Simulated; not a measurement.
Single-point calculation, with input and output: SrCa

The run: single-point calculation of SrCa (P-6m2, 2 atoms in the cell). Method and program: DFT, LDA, all-electron LAPW, no spin polarisation.

The structure derives from a Materials Project entry. Figures and captions count atoms from 1; the log counts them from 0 in places.

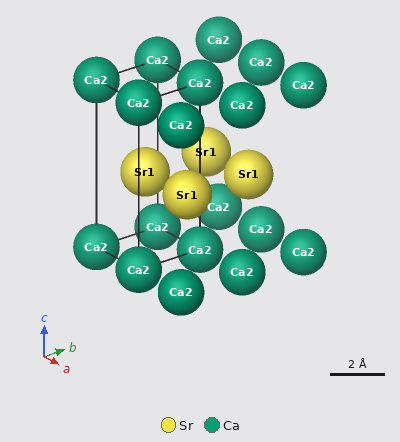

Fig. 1: The input geometry (spheres-only view of the cell of the calculation, repeated 2 × 2 × 1, seen slightly off an axis; atoms are numbered from 1 in the order of the input).

Input file
```yaml
crystal:
  lattice:
    - [3.92616379499, 0.0, 0.0]
    - [-1.96308189749, 3.40015758588, 0.0]
    - [0.0, 0.0, 6.48305279549]
  atoms:
    - { symbol: Sr, position: [0.666666666667, 0.333333333333, 0.5] }
    - { symbol: Ca, position: [0.0, 0.0, 0.0] }
kpoints:
  mp_grid: { grid: [10, 10, 6] }
scf:
  occupations: { method: fermi_dirac, width: 0.05 }
hamiltonian:
  xc: lda
  pseudopotentials: { kind: all_electron, lapw: { basis_error: 0.001 } }
output:
  forces: true
  stress: true
  eigenvalues: true
  eigenstates:
    nscf_kmesh: { grid: [16, 16, 8] }
    de_dk: true
    e_range: [-14, 14]
  optics:
    e_range: [0, 25]
    de: 0.2
    sigma: 0.1
    bands: { spectra_wanted_up_to: 25 }
    nscf_kmesh: { grid: [16, 16, 8] }
    drude_damping: 0.03
checkpoint:
  write: ck
  write_wavefunctions: false
basis:
  xc_grid: 1
```

Launched with:
```bash
dft run input.yaml --threads 1 --pin off --max-ram 3072MiB --backend cpu --events-out ev --progress --plain --runs-dir out
```

Output
```
LAPW: plane waves up to 4.832 Å⁻¹, error target 1.0e-3 eV per atom; small_component_spin mean_spin; Ca in spheres of 1.963 Å, 10 of its electrons in bands, Dirac shells []; Sr in spheres of 1.963 Å, 20 of its electrons in bands, Dirac shells [] (how accurate: hamiltonian.pseudopotentials.lapw.basis_error, Limitations)
Engine: dft, x86_64-unknown-linux-gnu
Pseudopotentials: kind: all_electron
Pseudopotential: Sr, LAPW, valence charge 20, lapw/all_electron/scalar/gaussian/Sr, Koelling and Harmon's equation, gaussian nucleus
Pseudopotential: Ca, LAPW, valence charge 10, lapw/all_electron/scalar/gaussian/Ca, Koelling and Harmon's equation, gaussian nucleus
Functional definition: SPW92
  exchange = slater_x
  correlation = pw_c
Crystal: 2 atoms, lattice volume = 86.546 Å³
Basis set: ecut = 88.96132828803202 eV, 147 PW (Γ), exchange–correlation at level 1
Bands: 19, of which v1, the nominal top of the filled ones, is band 15 counted from 1 (14 counted from 0)
Symmetry: 12 space group operations
Space group: P-6m2 (ITA 187), of the structure as read, at distance tolerance 4.4e-5 Å
k-points: 56 of 600 (time reversal used)
Non-local potential: Sr, projectors of the file, none
Non-local potential: Ca, projectors of the file, none
Initial density: superposition of atomic densities (chi_scale 0.1, normalization cell, long waves kept (reshape's long-wave potential 0.00 eV rms))
Initial wavefunctions: plane waves of lowest kinetic energy (no species holds an atomic orbital)
Functional: x = slater, c = lda
iter 1 solved again at ethr=5.97e-5 eV; its pass at ethr=1.00e-1 eV (dr2=1.79e-2 eV) is discarded
SCF iter   1: F=—  HF=-104889.593039 eV  |F-HF|=—  |Δ(HF+E_count)|=         —  Δρ=3.07e-3  dr2=1.75e-2  ethr=5.97e-5  ⟨swp⟩=3.5  Hψ=7308  notcnv=0
preconditioner: auto → Kerker (q_TF=auto, 2.287 Å⁻¹)  [metal: Δε(μ)=0.019 eV  Ē_g=2.416 eV  σ=0.050 eV  W_gap=0.09  n_scr=22 (ndim 8)  ℏωp=8.0 eV  f_vac=0.000  D(μ)=2.83/eV (n_scr^D=22)]
SCF iter   2: F=—  HF=-104889.590354 eV  |F-HF|=—  |Δ(HF+E_count)|=   2.68e-3  Δρ=2.48e-3  dr2=1.25e-2  ethr=5.85e-5  ⟨swp⟩=2.1  Hψ=3603  notcnv=0
SCF iter   3: F=—  HF=-104889.591059 eV  |F-HF|=—  |Δ(HF+E_count)|=   7.04e-4  Δρ=1.65e-3  dr2=5.33e-3  ethr=4.16e-5  ⟨swp⟩=2.0  Hψ=3476  notcnv=0
SCF iter   4: F=—  HF=-104889.591112 eV  |F-HF|=—  |Δ(HF+E_count)|=   5.34e-5  Δρ=4.98e-4  dr2=5.43e-4  ethr=1.78e-5  ⟨swp⟩=2.1  Hψ=3474  notcnv=0
iter 5 solved again at ethr=6.32e-8 eV; its pass at ethr=1.81e-6 eV (dr2=1.90e-5 eV) is discarded
SCF iter   5: F=—  HF=-104889.591097 eV  |F-HF|=—  |Δ(HF+E_count)|=   1.52e-5  Δρ=1.02e-4  dr2=1.88e-5  ethr=6.32e-8  ⟨swp⟩=2.2  Hψ=5686  notcnv=0
SCF iter   6: F=—  HF=-104889.591090 eV  |F-HF|=—  |Δ(HF+E_count)|=   7.31e-6  Δρ=5.28e-5  dr2=5.63e-6  ethr=6.28e-8  ⟨swp⟩=2.1  Hψ=3482  notcnv=0
SCF iter   7: F=—  HF=-104889.591087 eV  |F-HF|=—  |Δ(HF+E_count)|=   2.43e-6  Δρ=2.54e-5  dr2=1.12e-6  ethr=1.88e-8  ⟨swp⟩=2.0  Hψ=3476  notcnv=0
SCF iter   8: F=—  HF=-104889.591087 eV  |F-HF|=—  |Δ(HF+E_count)|=   4.37e-8  Δρ=7.36e-6  dr2=1.18e-7  ethr=3.73e-9  ⟨swp⟩=2.0  Hψ=3478  notcnv=0
SCF iter   9: F=—  HF=-104889.591087 eV  |F-HF|=—  |Δ(HF+E_count)|=   7.68e-9  Δρ=1.62e-6  dr2=4.04e-9  ethr=3.93e-10  ⟨swp⟩=2.0  Hψ=3476  notcnv=0
SCF iter  10: F=—  HF=-104889.591087 eV  |F-HF|=—  |Δ(HF+E_count)|=   2.36e-9  Δρ=7.43e-7  dr2=7.07e-10  ethr=1.35e-11  ⟨swp⟩=2.5  Hψ=3527  notcnv=0
SCF iter  11: F=—  HF=-104889.591087 eV  |F-HF|=—  |Δ(HF+E_count)|=   1.60e-9  Δρ=3.80e-7  dr2=1.93e-10  ethr=2.36e-12  ⟨swp⟩=2.1  Hψ=3480  notcnv=0
SCF iter  12: F=—  HF=-104889.591087 eV  |F-HF|=—  |Δ(HF+E_count)|=  3.64e-10  Δρ=8.52e-8  dr2=1.00e-11  ethr=1.64e-12 (applied; sched 1.00e-12)  ⟨swp⟩=2.0  Hψ=3476  notcnv=0
SCF iter  13: F=-104889.591087 eV  HF=-104889.591087 eV  |F-HF|=5.82e-11  |Δ(HF+E_count)|=  1.16e-10  Δρ=2.10e-8  dr2=6.90e-13  ethr=1.64e-12 (applied; sched 1.00e-12)  ⟨swp⟩=2.0  Hψ=3476  notcnv=0
SCF 1 converged in 13 iterations: F = -104889.591087 eV  dr2 = 6.90e-13
```

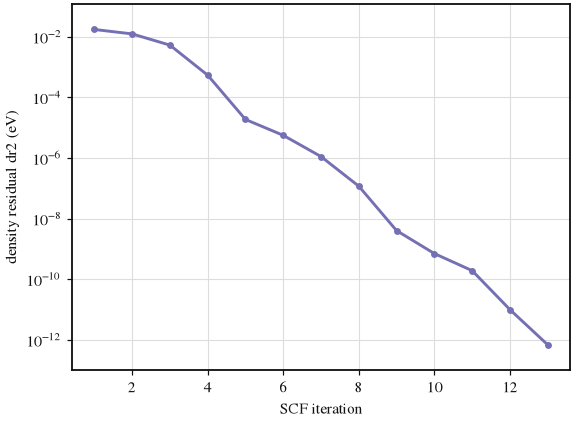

Fig. 2: Convergence of the self-consistent field: density residual dr2 against the SCF iteration. The residual falls at every step.

```
NSCF: frozen V_eff on 150 k-points
the basis was enlarged: its passes take 17.1 MiB over the memory plan, 1 of 1 planned eigensolver slots
NSCF: frozen V_eff on 150 k-points
SCF converged after 13 iterations
Free energy (F): -104889.591087 eV
Harris-Foulkes:  -104889.591087 eV  (|F-HF|=5.82e-11)
Internal energy: -104889.568271 eV  (E = F + TS)
E sigma→0 (E₀):  -104889.579679 eV
Entropy (-TS):   -0.022816 eV (-11.408 meV/atom)
Fermi energy:    6.383354 eV
--- Per-component energies (eV) ---
  E_band       = -1448.476311
  E_kinetic    = 107557.880242
  E_xc         = -3699.085025
  E_electrostatic = -208748.363488  (all electrons and nuclei)
  E_smearing   = -0.022816  (= −TS)
  E_closure    = 0.000000  (closes the sum)
  E_atoms      = -104885.547750  (free atoms, spherical and without spin; not in F)
  Σ components = -104889.591087   (vs F -104889.591087, Δ=0.00e0)
  Basis errors (estimates in eV, not in F): energy 2.4e-4 per atom: plane waves 2.4e-4 (1.2e-4 summed), levels above the bands 3.6e-19, relativity 5.7e-10, radial functions 7.3e-6, core shells 1.7e-8; eigenvalues (radial functions only) 1.1e-6; not estimated: angular momenta, meshes, grids; target (lapw.basis_error) 1.0e-3; muffin-tin radii Ca 1.963 Å, Sr 1.963 Å
--- Forces (eV/Å), atoms counted from 1 ---
  atom   1  Sr    -0.00000000     0.00000000     0.00000000
  atom   2  Ca    -0.00000000     0.00000000     0.00000000
  max |Σ_I F_I| component: 3.47e-18 eV/Å
--- Stress (GPa, compression-positive) ---
       -0.024890       0.000000       0.000000
        0.000000      -0.024890       0.000000
        0.000000       0.000000      -0.019870
  P = ⅓ Tr σ = -0.0232 GPa (-0.232 kbar)
--- Band table (eV; the first three rows and the last of 56) ---
  k-point 0: bands = ["-116.8821", "-116.8821", "-116.8735", "-116.8735", "-116.8726", "-35.3175", "-29.7293", "-16.5589", "-16.4921", "-16.4921", "-11.7701", "-11.6089", "-11.6089", "2.3378", "5.1340", "6.4716", "8.5653", "8.5840", "8.5840"]
  k-point 1: bands = ["-116.8821", "-116.8821", "-116.8735", "-116.8735", "-116.8726", "-35.3175", "-29.7294", "-16.5585", "-16.4921", "-16.4921", "-11.7717", "-11.6089", "-11.6089", "2.4651", "4.7827", "6.7120", "8.4402", "8.5578", "8.5578"]
  k-point 2: bands = ["-116.8821", "-116.8821", "-116.8735", "-116.8735", "-116.8726", "-35.3175", "-29.7294", "-16.5576", "-16.4920", "-16.4920", "-11.7749", "-11.6089", "-11.6089", "2.8337", "4.0987", "7.1541", "8.1005", "8.5300", "8.5300"]
  k-point 55: bands = ["-116.8821", "-116.8821", "-116.8735", "-116.8735", "-116.8726", "-35.3075", "-29.6964", "-16.5741", "-16.5542", "-16.5417", "-11.8877", "-11.8201", "-11.7117", "6.0282", "6.3998", "6.7118", "6.8811", "6.9088", "7.1946"]
--- Fermi surface from the table of eigenstates, both spin states counted (twice the sheets' area in a run without spin) ---
  How far the three rows differ hints at the mesh's error and does not bound it.
  reading                E - E_F (eV)   area (Å⁻²)  resistivity times mean free path along x, y, z (Ω·m²), under one mean free path over the surface
  by tetrahedra                0.0088        8.711  5.9530e-15  5.9530e-15  1.9273e-15
  by the states' slopes       -0.0013        9.416  2.6388e-15  2.6388e-15  6.0195e-15
  on every second point  not read: on its mesh, or on one of the eight of every second point, the electrons fill whole bands (an insulator's do; a metal wants a denser output.eigenstates.nscf_kmesh)
```

Summary

```json
{"quantity": "outcome", "value": "converged"}
{"quantity": "space group (tolerance 0.01 Å)", "value": "P-6m2 (187)"}
{"quantity": "electrons in bands (core shells apart)", "value": "30"}
{"quantity": "free energy", "value": "−104889.5911 eV"}
{"quantity": "Fermi energy", "value": "6.383 eV"}
{"quantity": "pressure", "value": "−0.02 GPa"}
{"quantity": "largest force (length of the vector)", "value": "under 0.001 eV/Å"}
{"quantity": "hardware", "value": "1 thread of Intel Xeon (Granite Rapids), 64 GiB of memory available, shared host"}
{"quantity": "wall time", "value": "55 s"}
{"quantity": "peak memory", "value": "0.45 GiB"}
```

Remarks

Settings chosen away from the usual ones: basis.xc_grid = 1. Warnings of the run: the optical spectrum is taken on partly filled bands.
